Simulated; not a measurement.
**TiHO (doublet): from Hartree-Fock to the top rungs, def2-SVP**

Aim: climb from Hartree-Fock through coupled cluster for TiHO (doublet) at one geometry and basis, and see what each rung misses.

Program: an electronic-structure code, Gaussian basis. Level of theory: def2-SVP, core rule «outside noble gas», up to 10 orbitals frozen. These are calculated values, not measurements.

Plan: UHF; CCSD(T) on ROHF; CCSD(T) on UHF; CISD as a restricted active space (open shells left free, so some higher excitations enter); CCSDT(Q) on ROHF; CCSDT(Q) on UHF.

19 further runs of the same task are left out: 3 for a known fault of the program, 8 that didn't finish, 8 set aside as unsound or not needed. Runs told in other sessions of the task aren't counted.

**1. The system**

The geometry is a PBE0/def2-TZVP stationary point (not a proven minimum).

3 atoms, charge 0, spin multiplicity 2.

Atoms are counted from 1 here; the program's logs count them from 0.

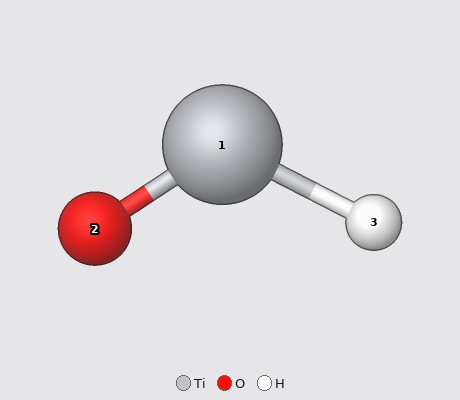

The structure; titanium light grey, oxygen red, hydrogen white; atoms are numbered from 1 in the order of the file.

In the tables R marks a restricted open-shell determinant and U an unrestricted one; energies count from the table's Hartree-Fock row.

**2. UHF**

File in.yaml:

```yaml
crystal:
  periodic: [false, false, false]
  atoms:
    - {symbol: Ti, position_ang: [0.000000, -0.075060, 0.375924]}
    - {symbol: O, position_ang: [0.000000, 0.139135, -1.216428]}
    - {symbol: H, position_ang: [0.000000, 1.356032, 1.456176]}
basis:
  gaussian: {orbitals: def2-SVP}
magnetization: {spin_polarized: true, initial_magnetization: 1}
hamiltonian: {xc: hf}
output: {orbitals: {seedname: orbitals}}
```

On the command line:

```sh
$ dft run in.yaml --threads 1 --pin off --events-out ev --progress --plain --max-ram 2393MiB
```

Output:

```text
Functional definition: HF
  name "HF"
  cite "Fock, Z. Phys. 61, 126 (1930) doi:10.1007/BF01340294"
  parent pbe
  exchange = exact_x
  correlation = 0
532 factors; integrals over basis functions are off by at most 1.4e-3 eV
mean field evaluation 1: about -25120.9412 eV, gradient 4.6e1 eV
mean field evaluation 2: about -25120.9906 eV, gradient 4.6e1 eV
mean field evaluation 4: about -25132.1660 eV, gradient 9.9e0 eV
mean field evaluation 8: about -25133.1603 eV, gradient 1.5e0 eV
mean field evaluation 16: about -25133.9324 eV, gradient 8.2e-4 eV
mean field evaluation 32: about -25133.9717 eV, gradient 8.4e-2 eV
mean field evaluation 64: about -25131.0150 eV, gradient 7.8e0 eV
mean field evaluation 96: about -25133.9514 eV, gradient 4.2e-2 eV
mean field evaluation 128: about -25129.3702 eV, gradient 1.4e1 eV
mean field evaluation 160: about -25129.1810 eV, gradient 1.5e1 eV
mean field evaluation 192: about -25131.2474 eV, gradient 2.4e0 eV
mean field evaluation 224: about -25130.5527 eV, gradient 9.5e-1 eV
mean field evaluation 256: about -25131.0091 eV, gradient 1.1e0 eV
mean field evaluation 288: about -25131.0572 eV, gradient 3.5e0 eV
mean field evaluation 320: about -25133.9324 eV, gradient 6.0e-3 eV
mean field evaluation 352: about -25127.9374 eV, gradient 2.2e1 eV
mean field evaluation 384: about -25133.9316 eV, gradient 2.6e-1 eV
mean field -25133.97073601 eV, -923.6563881313 hartree, gradient 4.5e-7 eV, S^2 0.785130; 5 other end points of the search recorded, 0 dependent functions left out
reference -25133.97073601 eV, -923.6563881313 hartree; 16, 15 occupied and 34, 35 virtual orbitals, 532 factors
Total energy: -25133.97073601 eV, -923.6563881313 hartree
```

Run time: 6 s. Hardware: 1 thread of Arm Neoverse N1, shared host.

From the report: ⟨S²⟩ of the determinant 0.785 (pure doublet: 0.75).

**3. CCSD(T) on ROHF**

in.yaml, as its differences from that of step 2:

```diff
@@ -8,4 +8,3 @@
   gaussian: {orbitals: def2-SVP}
-magnetization: {spin_polarized: true, initial_magnetization: 1}
-hamiltonian: {xc: hf}
-output: {orbitals: {seedname: orbitals}}
+magnetization: {spin_polarized: false, initial_magnetization: 1}
+correlation: {method: ccsd_t, electrons: outside_noble_gas}
```

Same command.

Output:

```text
Functional definition: HF
  name "HF"
  cite "Fock, Z. Phys. 61, 126 (1930) doi:10.1007/BF01340294"
  parent pbe
  exchange = exact_x
  correlation = 0
532 factors; integrals over basis functions are off by at most 1.4e-3 eV
mean field evaluation 1: about -25120.7699 eV, gradient 6.5e1 eV
mean field evaluation 2: about -25120.8180 eV, gradient 6.5e1 eV
mean field evaluation 4: about -25132.2763 eV, gradient 1.3e1 eV
mean field evaluation 8: about -25133.2470 eV, gradient 2.2e0 eV
mean field evaluation 16: about -25133.8417 eV, gradient 7.8e-2 eV
mean field evaluation 32: about -25133.8792 eV, gradient 2.2e0 eV
mean field evaluation 64: about -25129.8385 eV, gradient 5.6e0 eV
mean field evaluation 96: about -25133.8418 eV, gradient 7.0e-5 eV
mean field evaluation 128: about -25133.8418 eV, gradient 9.6e-4 eV
mean field evaluation 160: about -25133.7373 eV, gradient 1.2e0 eV
mean field evaluation 192: about -25133.0455 eV, gradient 7.9e0 eV
mean field evaluation 224: about -25133.8418 eV, gradient 3.0e-6 eV
mean field evaluation 256: about -25120.5972 eV, gradient 3.1e1 eV
mean field evaluation 288: about -25131.3242 eV, gradient 5.1e0 eV
mean field evaluation 320: about -25132.6540 eV, gradient 3.2e0 eV
mean field evaluation 352: about -25128.6673 eV, gradient 1.5e1 eV
mean field evaluation 384: about -25127.9478 eV, gradient 2.6e1 eV
mean field evaluation 416: about -25127.4372 eV, gradient 1.3e1 eV
mean field evaluation 448: about -25120.8045 eV, gradient 3.0e1 eV
mean field evaluation 480: about -25129.9371 eV, gradient 5.9e0 eV
mean field evaluation 512: about -25130.1503 eV, gradient 3.8e-1 eV
mean field evaluation 544: about -25128.5125 eV, gradient 3.3e0 eV
mean field evaluation 576: about -25130.2669 eV, gradient 7.3e0 eV
mean field evaluation 608: about -25133.7880 eV, gradient 1.2e0 eV
mean field evaluation 640: about -25130.1661 eV, gradient 7.9e-1 eV
mean field evaluation 672: about -25128.6306 eV, gradient 5.0e0 eV
mean field evaluation 704: about -25128.1052 eV, gradient 3.9e0 eV
mean field evaluation 736: about -25130.0358 eV, gradient 1.9e1 eV
mean field evaluation 768: about -25129.0677 eV, gradient 1.1e0 eV
mean field evaluation 800: about -25128.8531 eV, gradient 1.6e1 eV
mean field evaluation 832: about -25133.7529 eV, gradient 4.1e0 eV
mean field evaluation 864: about -25128.8356 eV, gradient 1.1e1 eV
mean field evaluation 896: about -25129.8721 eV, gradient 1.3e0 eV
mean field evaluation 928: about -25131.3287 eV, gradient 2.1e0 eV
mean field evaluation 960: about -25130.9351 eV, gradient 2.3e1 eV
mean field evaluation 992: about -25128.6331 eV, gradient 1.7e0 eV
mean field -25133.88504781 eV, -923.6532391478 hartree, gradient 1.5e-6 eV, S^2 0.750000; 18 other end points of the search recorded, 0 dependent functions left out
mean field evaluation 1024: about -25133.9324 eV, gradient 4.7e-3 eV
mean field evaluation 1056: about -25133.9699 eV, gradient 5.1e-2 eV
mean field evaluation 1088: about -25133.9323 eV, gradient 2.2e-2 eV
mean field evaluation 1120: about -25131.3053 eV, gradient 4.1e0 eV
mean field evaluation 1152: about -25133.9324 eV, gradient 3.0e-4 eV
determinant -25133.88504781 eV, -923.6532391478 hartree, with singles and doubles -25142.05502618 eV, -923.9534803151 hartree
determinant -25133.84175520 eV, -923.6516481737 hartree, with singles and doubles -25142.05421066 eV, -923.9534503452 hartree
determinant -25132.55598236 eV, -923.6043968934 hartree, with singles and doubles -25141.20468121 eV, -923.9222307138 hartree
determinant -25132.27895674 eV, -923.5942163897 hartree, with singles and doubles -25140.44064203 eV, -923.8941527919 hartree
determinant -25131.08290121 eV, -923.5502621596 hartree, with singles and doubles -25139.38004900 eV, -923.8551767168 hartree
determinant -25130.18039507 eV, -923.5170956709 hartree, with singles and doubles -25137.17470050 eV, -923.7741316543 hartree
determinant -25133.88504781 eV, -923.6532391478 hartree, with singles and doubles -25142.05995283 eV, -923.9536613663 hartree
determinant -25133.84175520 eV, -923.6516481737 hartree, with singles and doubles -25142.07348839 eV, -923.9541587889 hartree
10 core orbitals not correlated: weight in the atoms' cores, before any rotation towards them, 0.977 or more for the frozen orbitals, at most 0.019 for the correlated occupied ones
reference -25133.84175520 eV, -923.6516481737 hartree; 6, 5 occupied and 34, 35 virtual orbitals, 532 factors
second order -8.46226286 eV of doubles, -0.01006049 eV of singles
cycle   1  -8.23173021 eV  change    3.0e-6 eV  update   3.3e-6
perturbative correction -0.62006031 eV, -0.0227867961 hartree
Total energy: -25142.69354572 eV, -923.9769454753 hartree
```

It took 21 s on 1 thread of Arm Neoverse N1, shared host.

From the report: correlation -8.8518 eV; T1 0.053; largest double amplitude 0.07.

**4. CCSD(T) on UHF**

in.yaml, as its differences from that of step 3:

```diff
@@ -8,3 +8,3 @@
   gaussian: {orbitals: def2-SVP}
-magnetization: {spin_polarized: false, initial_magnetization: 1}
+magnetization: {spin_polarized: true, initial_magnetization: 1}
 correlation: {method: ccsd_t, electrons: outside_noble_gas}
```

Launched as before.

Output:

```text
Functional definition: HF
  name "HF"
  cite "Fock, Z. Phys. 61, 126 (1930) doi:10.1007/BF01340294"
  parent pbe
  exchange = exact_x
  correlation = 0
532 factors; integrals over basis functions are off by at most 1.4e-3 eV
mean field evaluation 1: about -25120.9412 eV, gradient 4.6e1 eV
mean field evaluation 2: about -25120.9906 eV, gradient 4.6e1 eV
mean field evaluation 4: about -25132.1660 eV, gradient 9.9e0 eV
mean field evaluation 8: about -25133.1603 eV, gradient 1.5e0 eV
mean field evaluation 16: about -25133.9324 eV, gradient 8.2e-4 eV
mean field evaluation 32: about -25133.9717 eV, gradient 8.4e-2 eV
mean field evaluation 64: about -25130.2950 eV, gradient 3.0e0 eV
mean field evaluation 96: about -25133.9323 eV, gradient 1.3e-2 eV
mean field evaluation 128: about -25133.9707 eV, gradient 6.4e-4 eV
mean field evaluation 160: about -25133.9707 eV, gradient 6.9e-5 eV
mean field evaluation 192: about -25133.9553 eV, gradient 6.0e-2 eV
mean field evaluation 224: about -25133.9372 eV, gradient 2.8e-1 eV
mean field evaluation 256: about -25131.4220 eV, gradient 3.1e0 eV
mean field evaluation 288: about -25133.9098 eV, gradient 2.9e-1 eV
mean field evaluation 320: about -25132.8315 eV, gradient 2.6e0 eV
mean field evaluation 352: about -25131.7678 eV, gradient 7.1e-1 eV
mean field evaluation 384: about -25132.3837 eV, gradient 9.7e-1 eV
mean field evaluation 416: about -25132.4717 eV, gradient 1.3e0 eV
mean field evaluation 448: about -25133.9319 eV, gradient 8.1e-2 eV
mean field evaluation 480: about -25130.2164 eV, gradient 1.1e0 eV
mean field evaluation 512: about -25132.2887 eV, gradient 2.3e0 eV
mean field evaluation 544: about -25128.6666 eV, gradient 2.2e0 eV
mean field evaluation 576: about -25131.0140 eV, gradient 5.4e-1 eV
mean field evaluation 608: about -25130.8496 eV, gradient 3.2e-1 eV
mean field evaluation 640: about -25130.8441 eV, gradient 3.5e-1 eV
mean field evaluation 672: about -25130.6706 eV, gradient 1.7e0 eV
mean field evaluation 704: about -25130.5206 eV, gradient 6.8e0 eV
mean field evaluation 736: about -25131.0678 eV, gradient 1.9e0 eV
mean field evaluation 768: about -25131.4246 eV, gradient 2.7e-1 eV
mean field evaluation 800: about -25130.4916 eV, gradient 2.1e-1 eV
mean field evaluation 832: about -25131.6229 eV, gradient 7.6e-2 eV
mean field evaluation 864: about -25131.1511 eV, gradient 8.2e-2 eV
mean field evaluation 896: about -25131.3904 eV, gradient 3.3e0 eV
mean field evaluation 928: about -25131.0452 eV, gradient 2.0e-1 eV
mean field evaluation 960: about -25133.8168 eV, gradient 6.5e-1 eV
mean field evaluation 992: about -25128.9845 eV, gradient 6.8e0 eV
mean field -25133.97073601 eV, -923.6563881313 hartree, gradient 1.3e-6 eV, S^2 0.785130; 23 other end points of the search recorded, 0 dependent functions left out
determinant -25133.97073601 eV, -923.6563881313 hartree, with singles and doubles -25142.09491807 eV, -923.9549463151 hartree
determinant -25133.93236312 eV, -923.6549779535 hartree, with singles and doubles -25142.09267140 eV, -923.9548637513 hartree
determinant -25132.36002191 eV, -923.5971954799 hartree, with singles and doubles -25140.47384355 eV, -923.8953729252 hartree
determinant -25131.84957294 eV, -923.5784368260 hartree, with singles and doubles -25138.08816071 eV, -923.8077006978 hartree
determinant -25131.68642847 eV, -923.5724413773 hartree, with singles and doubles -25137.87627409 eV, -923.7999140083 hartree
determinant -25131.62475179 eV, -923.5701748012 hartree, with singles and doubles -25137.85764379 eV, -923.7992293572 hartree
determinant -25131.44261928 eV, -923.5634815550 hartree, with singles and doubles -25137.51701320 eV, -923.7867114141 hartree
determinant -25131.15396548 eV, -923.5528737233 hartree, with singles and doubles -25137.23247009 eV, -923.7762546476 hartree
determinant -25131.05419669 eV, -923.5492072879 hartree, with singles and doubles -25137.17372696 eV, -923.7740958774 hartree
determinant -25130.86625480 eV, -923.5423005509 hartree, with singles and doubles -25137.07442728 eV, -923.7704466815 hartree
determinant -25130.85231280 eV, -923.5417881919 hartree, with singles and doubles -25136.91799743 eV, -923.7646979907 hartree
determinant -25130.70846625 eV, -923.5365019288 hartree, with singles and doubles -25136.95235206 eV, -923.7659604999 hartree
determinant -25130.66569259 eV, -923.5349300257 hartree, with singles and doubles -25136.87923375 eV, -923.7632734515 hartree
determinant -25130.48932770 eV, -923.5284487357 hartree, with singles and doubles -25136.61415478 eV, -923.7535319790 hartree
determinant -25133.97073601 eV, -923.6563881313 hartree, with singles and doubles -25142.10122306 eV, -923.9551780191 hartree
determinant -25133.93236312 eV, -923.6549779535 hartree, with singles and doubles -25142.10948656 eV, -923.9554816973 hartree
mean field evaluation 1024: about -25133.8168 eV, gradient 6.5e-1 eV
10 core orbitals not correlated: weight in the atoms' cores, before any rotation towards them, 0.975 or more for the frozen orbitals, at most 0.021 for the correlated occupied ones
reference -25133.93236312 eV, -923.6549779535 hartree; 6, 5 occupied and 34, 35 virtual orbitals, 532 factors
second order -8.39998978 eV of doubles, -0.00000000 eV of singles
cycle   1  -8.17712076 eV  change    2.7e-6 eV  update   3.7e-6
perturbative correction -0.60355867 eV, -0.0221803720 hartree
Total energy: -25142.71304256 eV, -923.9776619709 hartree
```

Wall time 36 s (1 thread of Arm Neoverse N1, shared host).

From the report: ⟨S²⟩ of the determinant 0.788 (pure doublet: 0.75); correlation -8.7807 eV; T1 0.049; largest double amplitude 0.07.

**5. CISD as a restricted active space (open shells left free, so some higher excitations enter)**

in.yaml, as its differences from that of step 4:

```diff
@@ -8,3 +8,3 @@
   gaussian: {orbitals: def2-SVP}
-magnetization: {spin_polarized: true, initial_magnetization: 1}
-correlation: {method: ccsd_t, electrons: outside_noble_gas}
+magnetization: {spin_polarized: false, initial_magnetization: 1}
+correlation: {active_space: {ras: {orbitals: [5, 1, 34], electrons: 11, max_holes: 2, max_particles: 2}, fixed_orbitals: true}}
```

The command is unchanged.

Output:

```text
Functional definition: HF
  name "HF"
  cite "Fock, Z. Phys. 61, 126 (1930) doi:10.1007/BF01340294"
  parent pbe
  exchange = exact_x
  correlation = 0
532 factors; integrals over basis functions are off by at most 1.4e-3 eV
mean field evaluation 1: about -25120.7699 eV, gradient 6.5e1 eV
mean field evaluation 2: about -25120.8180 eV, gradient 6.5e1 eV
mean field evaluation 4: about -25132.2763 eV, gradient 1.3e1 eV
mean field evaluation 8: about -25133.2470 eV, gradient 2.2e0 eV
mean field evaluation 16: about -25133.8417 eV, gradient 7.8e-2 eV
mean field evaluation 32: about -25133.8792 eV, gradient 2.2e0 eV
mean field evaluation 64: about -25133.8303 eV, gradient 7.5e-1 eV
mean field evaluation 96: about -25130.2480 eV, gradient 1.3e0 eV
mean field evaluation 128: about -25133.8842 eV, gradient 3.5e-2 eV
mean field evaluation 160: about -25133.8418 eV, gradient 9.5e-3 eV
mean field evaluation 192: about -25122.1543 eV, gradient 3.0e1 eV
mean field evaluation 224: about -25127.2147 eV, gradient 1.2e1 eV
mean field evaluation 256: about -25133.8402 eV, gradient 3.0e-1 eV
mean field -25133.88504781 eV, -923.6532391478 hartree, gradient 1.5e-6 eV, S^2 0.750000; 15 other end points of the search recorded, 0 dependent functions left out
reference -25133.88504781 eV, -923.6532391478 hartree; 16, 15 occupied and 34, 35 virtual orbitals, 532 factors
state -25141.45927061 eV, -923.9315867019 hartree
Total energy: -25141.45927061 eV, -923.9315867019 hartree
```

Run time: 12 s. Hardware: 1 thread of Arm Neoverse N1, shared host.

From the report: 38,847 determinants.

(Part 1 of 2 ends here.)
